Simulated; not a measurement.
# The vacancy V_O in SiO2 (P4_2/mnm) at charge 0

One charge state (0) of a vacancy in SiO2 (P4_2/mnm), run in a cell of 96 host atoms with 1 O taken out.

Method: plane-wave PAW DFT, r2SCAN; relaxation and single points of a defect supercell.

### Step 1. The starting structure

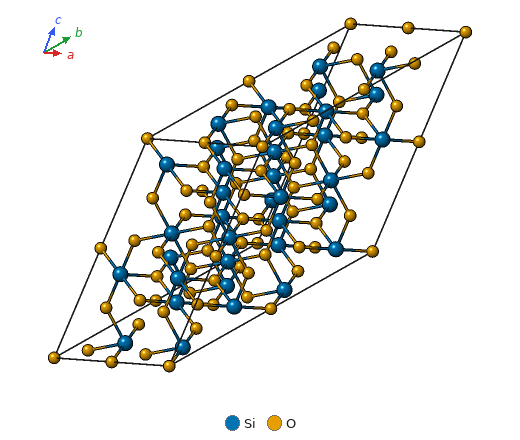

Start, viewed slightly off an axis; silicon blue, oxygen orange. Bonds to atoms that aren't drawn are left out. Some periodic images of atoms are drawn too.

The cell holds 95 atoms: 32 Si and 63 O. Its edges and angles: a = 9.926 Å, b = 9.926 Å, c = 11.836 Å, α = 53.4°, β = 53.4°, γ = 73.2°. It derives from SiO2 (space group P4_2/mnm). Nearest the centre at fractional (0.528, 0.722, 0.375): Si74 at 1.76 Å, Si84 at 1.76 Å, Si28 at 1.81 Å, O82 at 2.30 Å, O78 at 2.53 Å, O80 at 2.53 Å, O88 at 2.53 Å, O79 at 2.53 Å.

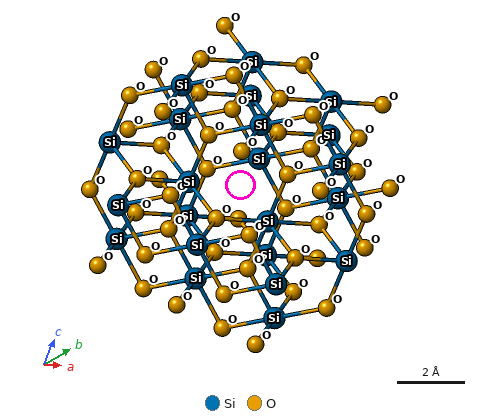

The atoms within 5 Å of the centre. A ring marks the centre wherever it is empty.

The host's dielectric constants go in as inputs: (3.41, 3.41, 3.58) for the electrons alone, (11.60, 11.60, 9.01) with the ions, computed on the host (DFPT, PBEsol, on the r2SCAN cell), and a cell off the functional's own equilibrium shifts the ionic part.

The cell's shortest repeat is 9.9 Å.

### Step 2. Geometry, r2SCAN

Each atom starts 0.05 Å or so off its site in a random direction: a symmetric start keeps its symmetry, and would miss off-centre moves and Jahn–Teller distortions. Forces are taken at one point at (¼, ¼, ¼).

Contents of q0.relax/input.yaml:

```yaml
crystal:
  lattice:
    - [0.0, 8.36959071, 5.3368095]
    - [8.36959071, 0.0, 5.3368095]
    - [8.36959071, 8.36959071, 0.0]
  atoms:
    - { symbol: Si, position: [0.0, 0.0, 0.0] }
    - { symbol: Si, position: [0.25, 0.25, 0.25] }
[... 1 atom line left out ...]
    - { symbol: Si, position: [0.375, 0.375, 0.375] }
[... 6 atom lines left out ...]
    - { symbol: O, position: [0.22194833, 0.02805167, 0.375] }
[... 2 atom lines left out ...]
    - { symbol: Si, position: [0.25, 0.25, 0.75] }
[... 1 atom line left out ...]
    - { symbol: Si, position: [0.375, 0.375, 0.875] }
[... 5 atom lines left out ...]
    - { symbol: O, position: [0.27805167, 0.47194833, 0.625] }
[... 1 atom line left out ...]
    - { symbol: O, position: [0.47194833, 0.27805167, 0.625] }
[... 1 atom line left out ...]
    - { symbol: Si, position: [0.25, 0.75, 0.25] }
[... 1 atom line left out ...]
    - { symbol: Si, position: [0.375, 0.875, 0.375] }
    - { symbol: O, position: [0.0, 0.5, 0.15305167] }
    - { symbol: O, position: [0.25, 0.75, 0.40305167] }
    - { symbol: O, position: [0.0, 0.5, 0.34694833] }
[... 2 atom lines left out ...]
    - { symbol: O, position: [0.27805167, 0.97194833, 0.125] }
    - { symbol: O, position: [0.22194833, 0.52805167, 0.375] }
    - { symbol: O, position: [0.47194833, 0.77805167, 0.125] }
[... 1 atom line left out ...]
    - { symbol: Si, position: [0.25, 0.75, 0.75] }
    - { symbol: Si, position: [0.125, 0.625, 0.625] }
[... 4 atom lines left out ...]
    - { symbol: O, position: [0.25, 0.75, 0.59694833] }
[... 1 atom line left out ...]
    - { symbol: O, position: [0.27805167, 0.97194833, 0.625] }
    - { symbol: O, position: [0.22194833, 0.52805167, 0.875] }
    - { symbol: O, position: [0.47194833, 0.77805167, 0.625] }
    - { symbol: Si, position: [0.5, 0.0, 0.0] }
[... 1 atom line left out ...]
    - { symbol: Si, position: [0.625, 0.125, 0.125] }
    - { symbol: Si, position: [0.875, 0.375, 0.375] }
    - { symbol: O, position: [0.5, 0.0, 0.15305167] }
[... 1 atom line left out ...]
    - { symbol: O, position: [0.5, 0.0, 0.34694833] }
[... 2 atom lines left out ...]
    - { symbol: O, position: [0.77805167, 0.47194833, 0.125] }
    - { symbol: O, position: [0.72194833, 0.02805167, 0.375] }
[... 1 atom line left out ...]
    - { symbol: Si, position: [0.5, 0.0, 0.5] }
[... 6 atom lines left out ...]
    - { symbol: O, position: [0.75, 0.25, 0.59694833] }
[... 1 atom line left out ...]
    - { symbol: O, position: [0.77805167, 0.47194833, 0.625] }
    - { symbol: O, position: [0.72194833, 0.02805167, 0.875] }
[... 2 atom lines left out ...]
    - { symbol: Si, position: [0.75, 0.75, 0.25] }
    - { symbol: Si, position: [0.625, 0.625, 0.125] }
    - { symbol: Si, position: [0.875, 0.875, 0.375] }
[... 1 atom line left out ...]
    - { symbol: O, position: [0.75, 0.75, 0.40305167] }
    - { symbol: O, position: [0.5, 0.5, 0.34694833] }
    - { symbol: O, position: [0.75, 0.75, 0.09694833] }
    - { symbol: O, position: [0.77805167, 0.97194833, 0.125] }
    - { symbol: O, position: [0.72194833, 0.52805167, 0.375] }
    - { symbol: O, position: [0.97194833, 0.77805167, 0.125] }
    - { symbol: Si, position: [0.5, 0.5, 0.5] }
[... 1 atom line left out ...]
    - { symbol: Si, position: [0.625, 0.625, 0.625] }
    - { symbol: Si, position: [0.875, 0.875, 0.875] }
    - { symbol: O, position: [0.5, 0.5, 0.65305167] }
[... 6 atom lines left out ...]
    - { symbol: O, position: [0.97194833, 0.77805167, 0.625] }
  host:
    repeats: [2, 2, 2]
    atoms:
      - { symbol: Si, position: [0.0, 0.0, 0.0] }
      - { symbol: Si, position: [0.5, 0.5, 0.5] }
      # ... 10 more atoms of the perfect host
basis:
  ecutwfc: 500
  xc_grid: 2
hamiltonian:
  xc: r2scan
  pseudopotentials: { kind: paw, paw: { folder: soft_1 } }
kpoints:
  mp_grid: { grid: [1, 1, 1], shift: [0.25, 0.25, 0.25] }
scf:
  occupations: { method: fixed }
  max_iter: 60
output:
  forces: true
  charged_corrections:
    epsilon: [3.41, 3.41, 3.58]
    static_epsilon: [11.6, 11.6, 9.01]
    defect_position: [0.528052, 0.721948, 0.375]
relax:
  f_tol: 0.02
  max_steps: 80
  random_displacement: { amplitude: 0.05, seed: 8897 }
checkpoint:
  write: "../q0.relax.run"
  compress: false
  write_wavefunctions: true
  write_every: 100000
```

The run is started by

```bash
$ dft run input.yaml --threads 8 --pin off --max-ram 22609MiB --backend cpu --events-out ev --progress --plain --runs-dir out
```

Numbers of over 12 decimals in the logs are rounded to 6 here.

What it wrote:

```text
[... repeated set-up lines and file paths are left out, and long positions are rounded to six places ...]
Engine: dft, aarch64-unknown-linux-gnu
Pseudopotentials: kind: paw
Pseudopotential: Si, paw, valence charge 4, recommended cutoff 500 eV (meta_gga), soft_1/Si.paw
Pseudopotential: O, paw, valence charge 6, recommended cutoff 500 eV (meta_gga), soft_1/O.paw
Functional definition: r2SCAN
  parameter k0 = 0.174
  parameter k1 = 0.065
  parameter a1 = 4.9479
  exchange = r2scan_x(k0 = k0, k1 = k1, a1 = a1)
  correlation = r2scan_c
Crystal: 95 atoms, lattice volume = 747.688 Å³
Basis set: ecut = 500 eV, 18959 PW (Γ), exchange–correlation on 150×150×180 points (8 copies of the dense FFT grid, shifted against one another)
Bands: 348, of which v1, the nominal top of the filled ones, is band 253 counted from 1 (252 counted from 0)
Symmetry: 1 space group operations
k-points: 1
Non-local potential: Si, projectors of the file, l = 0: 2, l = 1: 2, l = 2: 1
Non-local potential: O, projectors of the file, l = 0: 2, l = 1: 2, l = 2: 1
PAW form: soft (Blöchl's): semilocal exchange-correlation on the pseudo side does not see the compensation charge
PAW frozen core: Si, regenerated for the run's functional (the file was generated under x = pbe(κ = 0.804, μ = 0.219515), c = pbe(β = 0.066725))
PAW frozen core: O, regenerated for the run's functional (the file was generated under x = pbe(κ = 0.804, μ = 0.219515), c = pbe(β = 0.066725))
PAW one-centre angular grid: Si, 302 points (default); XC on 160 Gauss nodes
PAW one-centre angular grid: O, 302 points (default); XC on 160 Gauss nodes
Initial density: superposition of atomic densities (chi_scale 0.1, normalization cell, long waves kept (reshape's long-wave potential 0.20 eV rms))
Initial wavefunctions: pseudopotential atomic-orbital guess
Functional: x = r2scan, c = r2scan; τ floored in thin density (d = 2e-4 eV/Å³)
SCF iter   1: F=—  HF=-56389.907324 eV  |F-HF|=—  |Δ(HF+E_count)|=         —  Δρ=1.46e-1  dr2=1.33e2  dr2_τ=1.76e1  ethr=3.10e-3  ⟨swp⟩=5.0  Hψ=1126  notcnv=0  defer=93
preconditioner: auto → Resta (q_TF=auto, 2.556 Å⁻¹)  ε∞=3.1  [insulator: Δε(μ)=4.404 eV  Ē_g=20.843 eV  n_scr=200 (ndim 8)  ℏωp=30.5 eV  f_vac=0.000  ε∞_Penn≈3.1]
SCF iter   2: F=—  HF=-56368.255578 eV  |F-HF|=—  |Δ(HF+E_count)|=    2.17e1  Δρ=5.13e-2  dr2=1.05e1  dr2_τ=2.38e0  ethr=3.10e-3  ⟨swp⟩=4.0  Hψ=805  notcnv=0  defer=93
SCF iter   3: F=—  HF=-56372.035320 eV  |F-HF|=—  |Δ(HF+E_count)|=    3.78e0  Δρ=2.44e-2  dr2=2.00e0  dr2_τ=1.66e-1  ethr=2.08e-3  ⟨swp⟩=3.0  Hψ=549  notcnv=0  defer=92
SCF iter   4: F=—  HF=-56372.525676 eV  |F-HF|=—  |Δ(HF+E_count)|=   4.90e-1  Δρ=2.65e-3  dr2=3.48e-2  dr2_τ=4.73e-3  ethr=3.95e-4  ⟨swp⟩=3.0  Hψ=451  notcnv=0  defer=93
SCF iter   5: F=—  HF=-56372.521995 eV  |F-HF|=—  |Δ(HF+E_count)|=   3.68e-3  Δρ=6.62e-4  dr2=2.08e-3  dr2_τ=3.49e-4  ethr=6.88e-6  ⟨swp⟩=3.0  Hψ=551  notcnv=0  defer=93
SCF iter   6: F=—  HF=-56372.522539 eV  |F-HF|=—  |Δ(HF+E_count)|=   5.44e-4  Δρ=1.85e-4  dr2=2.08e-4  dr2_τ=1.86e-5  ethr=4.10e-7  ⟨swp⟩=2.0  Hψ=511  notcnv=0  defer=93
SCF iter   7: F=-56372.522526 eV  HF=-56372.522526 eV  |F-HF|=2.76e-7  |Δ(HF+E_count)|=   1.26e-5  Δρ=3.18e-5  dr2=3.91e-6  dr2_τ=7.04e-7  ethr=1.98e-9  ⟨swp⟩=3.0  Hψ=1367  notcnv=0
SCF 1 converged in 7 iterations: F = -56372.522526 eV  dr2 = 3.91e-6
  greatest PAW one-centre occupation: 0.871 electrons in one spin orbital (limit 2), on the O atom at site 9 (counted from 0), in its partial waves of l = 0
relax step   1: F+E_penalty+E_count = -56372.52252589 eV  Δ(F+E_penalty+E_count) = +0.000e0 eV  max|allowed force component| = 3.550e0 eV/Å  Δτ_max = 0.0000 Å  (7 SCF iters, dr2 threshold 1.00e-5 eV, accepted)
[... the SCF cycles and remarks between the steps are left out from here to the last step ...]
relax step   2: F+E_penalty+E_count = -56374.91588580 eV  Δ(F+E_penalty+E_count) = -2.393e0 eV  max|allowed force component| = 2.455e0 eV/Å  Δτ_max = 0.0479 Å  (6 SCF iters, dr2 threshold 1.00e-4 eV, accepted)
relax step   3: F+E_penalty+E_count = -56376.33089109 eV  Δ(F+E_penalty+E_count) = -1.415e0 eV  max|allowed force component| = 2.693e-1 eV/Å  Δτ_max = 0.0800 Å  (6 SCF iters, dr2 threshold 1.00e-4 eV, accepted)
relax step   4: F+E_penalty+E_count = -56376.35146809 eV  Δ(F+E_penalty+E_count) = -2.058e-2 eV  max|allowed force component| = 1.629e-1 eV/Å  Δτ_max = 0.0353 Å  (5 SCF iters, dr2 threshold 4.53e-6 eV, accepted)
relax step   5: F+E_penalty+E_count = -56376.35771118 eV  Δ(F+E_penalty+E_count) = -6.243e-3 eV  max|allowed force component| = 5.723e-2 eV/Å  Δτ_max = 0.0367 Å  (5 SCF iters, dr2 threshold 1.66e-6 eV, accepted)
relax step   6: F+E_penalty+E_count = -56376.35418928 eV  Δ(F+E_penalty+E_count) = +3.522e-3 eV  max|allowed force component| = 1.951e-1 eV/Å  Δτ_max = 0.0119 Å  (6 SCF iters, dr2 threshold 4.05e-7 eV, rejected (line search))
relax step   7: F+E_penalty+E_count = -56376.35936815 eV  Δ(F+E_penalty+E_count) = -1.657e-3 eV  max|allowed force component| = 2.782e-2 eV/Å  Δτ_max = 0.0060 Å  (6 SCF iters, accepted)
SCF iter   1: F=—  HF=-56376.358705 eV  |F-HF|=—  |Δ(HF+E_count)|=         —  Δρ=1.23e-4  dr2=7.43e-5  dr2_τ=6.50e-4  ethr=1.48e-7  ⟨swp⟩=5.0  Hψ=682  notcnv=0  defer=93
SCF iter   2: F=—  HF=-56376.359420 eV  |F-HF|=—  |Δ(HF+E_count)|=   7.15e-4  Δρ=6.98e-5  dr2=2.37e-5  dr2_τ=9.29e-7  ethr=1.47e-8  ⟨swp⟩=3.0  Hψ=607  notcnv=0  defer=91
SCF iter   3: F=—  HF=-56376.359416 eV  |F-HF|=—  |Δ(HF+E_count)|=   4.35e-6  Δρ=1.64e-5  dr2=9.43e-7  dr2_τ=2.60e-7  ethr=4.69e-9  ⟨swp⟩=2.0  Hψ=481  notcnv=0  defer=91
SCF iter   4: F=—  HF=-56376.359416 eV  |F-HF|=—  |Δ(HF+E_count)|=   1.89e-7  Δρ=7.01e-6  dr2=1.42e-7  dr2_τ=2.03e-8  ethr=1.86e-10  ⟨swp⟩=2.0  Hψ=496  notcnv=0  defer=91
SCF iter   5: F=-56376.359416 eV  HF=-56376.359416 eV  |F-HF|=1.50e-8  |Δ(HF+E_count)|=   9.08e-8  Δρ=2.19e-6  dr2=2.44e-8  dr2_τ=4.76e-9  ethr=1.98e-11  ⟨swp⟩=4.0  Hψ=1042  notcnv=0
SCF 8 converged in 5 iterations: F = -56376.359416 eV  dr2 = 2.44e-8
relax step   8: F+E_penalty+E_count = -56376.35941622 eV  Δ(F+E_penalty+E_count) = -4.807e-5 eV  max|allowed force component| = 1.050e-2 eV/Å  Δτ_max = 0.0017 Å  (5 SCF iters, accepted)
NSCF: frozen V_eff on 1 k-points
the band table was solved once a step of the walk had ended and its energy, with any forces and stress, was formed, with the checks that follow a solve (1795 applications of the Hamiltonian). They found nothing against the state; [...]
iter 1 solved again at ethr=4.82e-12 eV; its pass at ethr=3.10e-3 eV (dr2=2.44e-8 eV) is discarded
SCF iter   1: F=—  HF=-56376.359416 eV  |F-HF|=—  |Δ(HF+E_count)|=         —  Δρ=2.19e-6  dr2=2.44e-8  dr2_τ=4.76e-9  ethr=4.82e-12  ⟨swp⟩=1.0  Hψ=969  notcnv=0
SCF iter   2: F=-56376.359416 eV  HF=-56376.359416 eV  |F-HF|=1.21e-9  |Δ(HF+E_count)|=   4.48e-9  Δρ=6.69e-7  dr2=2.72e-9  dr2_τ=3.04e-10  ethr=4.82e-12  ⟨swp⟩=4.0  Hψ=796  notcnv=0
SCF 9 converged in 2 iterations: F = -56376.359416 eV  dr2 = 2.72e-9
NSCF: frozen V_eff on 1 k-points
the band table was solved once a step of the walk had ended and its energy, with any forces and stress, was formed, with the checks that follow a solve (1122 applications of the Hamiltonian). They found nothing against the state; [...]
SCF converged after 2 iterations
Free energy (F): -56376.359416 eV
Harris-Foulkes:  -56376.359416 eV  (|F-HF|=1.21e-9)
Internal energy: -56376.359416 eV  (E = F + TS)
E sigma→0 (E₀):  -56376.359416 eV
Fermi energy:    11.170855 eV
--- Per-component energies (eV) ---
  E_band       = 611.065668
  E_kinetic    = 12513.489569
  E_local      = -19482.220185  (includes V_loc(G=0)·N_el)
  E_nonlocal   = 3874.262771
  E_hartree    = 7219.444734
  E_xc         = -6277.504259
  E_vxc        = -8248.899576  (∫ρ·V_xc dr)
  E_paw        = -27032.368228  (= ΣΔE_a)
  E_vpaw       = -2975.004207  (= ΣTr[D̂ρ^β])
  E_aug_tail   = 0.019870  (compensation charges beyond the density's cutoff)
  E_vtau       = 490.527873  (kinetic-family band-sum trace: ∫τ·v_τ [+ j·A + Jᵃ·Aᵃ] dr)
  E_ewald      = -27187.025539
  E_core_change = -4.458150  (= ΣΔE_core)
  E_smearing   = -0.000000  (= −TS)
  E_closure    = -0.000000  (closes the sum)
  Σ components = -56376.359416   (vs F -56376.359416, Δ=0.00e0)
--- Forces (eV/Å), atoms counted from 1 ---
  atom   1  Si     0.00173641    -0.00167512    -0.00172679
  atom   2  Si    -0.00047593    -0.00001616     0.00035131
  [... 25 atoms left out ...]
  atom  28  Si    -0.00079631     0.00233146     0.00003739
  [... 24 atoms left out ...]
  atom  53  O      0.00091976     0.00207681    -0.00064715
  [... 1 atom left out ...]
  atom  55  O     -0.00107848     0.00613757    -0.00011660
  [... 18 atoms left out ...]
  atom  74  Si     0.00168303     0.00003982    -0.00802625
  [... 3 atoms left out ...]
  atom  78  O     -0.00063408    -0.00106614     0.00237781
  atom  79  O     -0.00003636     0.00280920    -0.00339846
  atom  80  O     -0.00420935    -0.00240234     0.00460943
  [... 1 atom left out ...]
  atom  82  O      0.00192879     0.00314258    -0.00096622
  [... 1 atom left out ...]
  atom  84  Si     0.00217398    -0.00015949     0.01061923
  [... 3 atoms left out ...]
  atom  88  O     -0.00005751     0.00179163    -0.00344142
  [... 7 atoms left out ...]
  max |Σ_I F_I| component: 1.04e-2 eV/Å
--- Band table (eV) ---
  k-point 0: bands = ["-13.4199", "-12.7285", "-12.5283", "-12.4756", [... 340 left out ...] "23.7307", "23.7777", "23.8127", "23.8410"]
--- Relaxed structure (8 steps of the walk, 7 accepted, 0 SCFs on fresh bases) ---
  F+E_penalty+E_count = -56376.35941622 eV   max|allowed force component| = 1.050e-2 eV/Å
  atoms:
    - { symbol: Si, position: [-0.000824, -0.001995, 0.001222] }
    - { symbol: Si, position: [0.250342, 0.251810, 0.248722] }
    [... 25 atoms left out ...]
    - { symbol: Si, position: [0.368843, 0.881333, 0.374706] }
    [... 24 atoms left out ...]
    - { symbol: O, position: [0.500767, -0.004531, 0.155125] }
    [... 1 atom left out ...]
    - { symbol: O, position: [0.500454, -0.004059, 0.348009] }
    [... 18 atoms left out ...]
    - { symbol: Si, position: [0.739740, 0.745420, 0.257209] }
    [... 3 atoms left out ...]
    - { symbol: O, position: [0.747972, 0.749249, 0.404873] }
    - { symbol: O, position: [0.500887, 0.502213, 0.344561] }
    - { symbol: O, position: [0.748032, 0.749130, 0.097700] }
    [... 1 atom left out ...]
    - { symbol: O, position: [0.726861, 0.523297, 0.374681] }
    [... 1 atom left out ...]
    - { symbol: Si, position: [0.504781, 0.510331, 0.492240] }
    [... 3 atoms left out ...]
    - { symbol: O, position: [0.501042, 0.502115, 0.651742] }
    [... 7 atoms left out ...]
```

Run time: 92 s. Hardware: 8 threads of Arm Neoverse V2, shared host; peak memory 2.4 GiB.

The steps of the relaxation:

```
step  energy less that of the first step (eV)  largest force component (eV/Å)
   1                                   0.0000                          3.5501
   2                                  -2.3934                          2.4554
   3                                  -3.8084                          0.2693
   4                                  -3.8289                          0.1629
   5                                  -3.8352                          0.0572
   6                                  -3.8317                          0.1951
   7                                  -3.8368                          0.0278
   8                                  -3.8369                          0.0105
```

Relaxation step 6 was tried and not accepted.

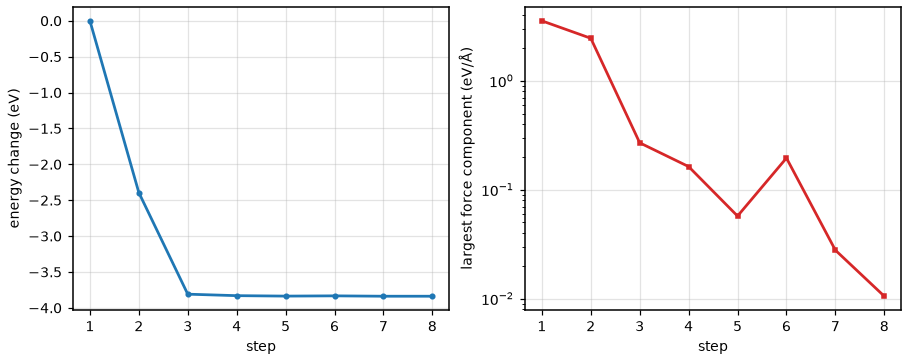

Energy and largest force along the relaxation.

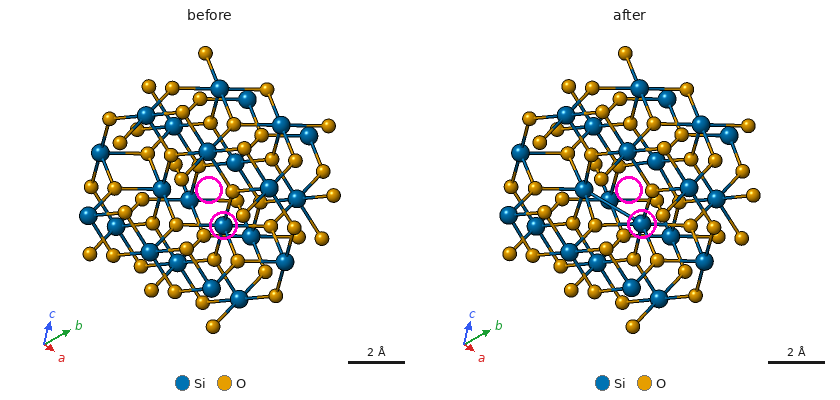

Before and after: the atoms that start within 5 Å of the centre. Si74, which moves most, is ringed if it is among them. A ring with no atom in it marks the empty centre.

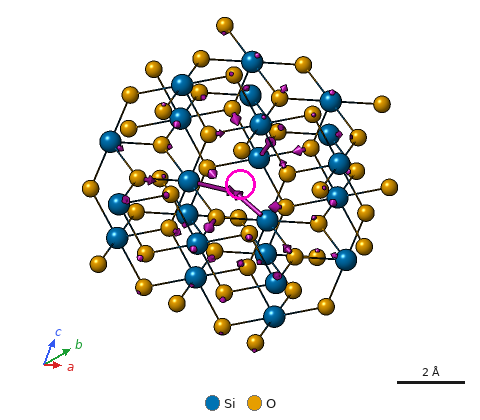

Displacements in the relaxation from the typed sites near the centre, exaggerated, the mean shift taken out; the longest in the cell stands for 0.09 Å. A ring marks the centre wherever it is empty.

The atoms that moved most (Å, from the sites as typed, ahead of the random displacement, the mean shift of all atoms taken out):

```
atom      dx      dy      dz  length
Si74   0.026  -0.026  -0.080   0.088
Si84   0.026  -0.026   0.080   0.088
Si28   0.055  -0.055   0.000   0.077
 O82  -0.038   0.038   0.000   0.054
 O44  -0.023   0.017   0.021   0.036
 O53  -0.016   0.023  -0.021   0.035
 O30  -0.012   0.021   0.020   0.032
 O55  -0.021   0.012  -0.020   0.031
```

The largest force component ends at 0.0105 eV/Å, within the tolerance of 0.02 eV/Å. The energy fell by 3.84 eV, counted from the randomly displaced start.

The atoms nearest to the centre after the run:

```
atom  distance (Å)
Si84         1.677
Si74         1.678
Si28         1.886
 O82         2.352
 O44         2.488
 O53         2.492
 O55         2.492
 O30         2.493
 O88         2.516
 O78         2.518
 O80         2.520
 O79         2.521
```

(Part 1 of 2 ends here.)

[Logs are printed without paths, hosts, clocks, repeated set-up lines and the standing remarks that a program may print on its own settings, such as how far it seeks lower states.]

[Hosts, paths, dates, database ids (printed as entryN), source tags and the programs' standing remarks are cut or masked in the printed files.]

[A defect's name tells the site on which it was built; relaxed atoms can leave that site.]

[For some hosts the program warned that the k-mesh of the response run may be too coarse for force constants and the static dielectric constant; such warnings are not shown here.]
